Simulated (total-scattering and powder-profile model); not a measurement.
# Pair distribution function of RhGe

RhGe in the cubic space group P2₁3, with a = 4.908 Å (computed by DFT). Total scattering of neutrons by this structure would give the G(r) below, computed and cut at Q = 25 Å⁻¹.

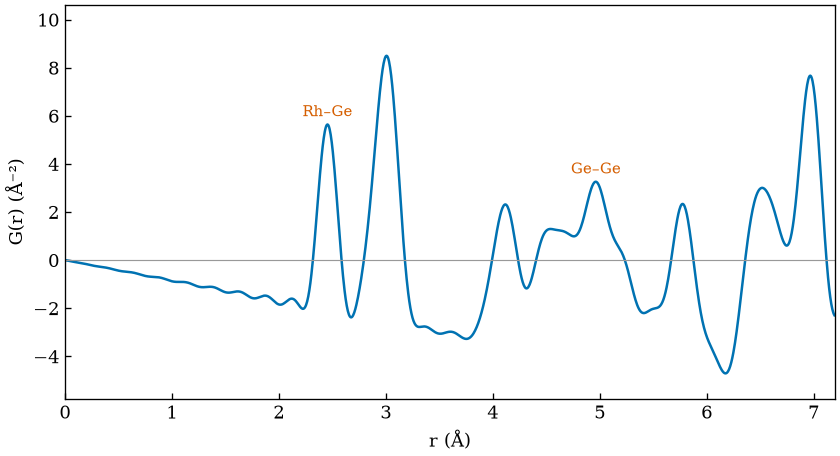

Rh–Ge pairs make the first peak, at 2.45 Å. In the structure Rh has four Ge neighbours at 2.42 to 2.47 Å. Next come Rh–Ge pairs at 2.90 Å and Rh–Rh pairs at 3.01 Å. Below the first distance there are no pairs, so G(r) falls along −4πρ₀r, here with ρ₀ = 0.068 atoms/Å³; the ripples on that line and between the peaks come from the cut at Q = 25 Å⁻¹.
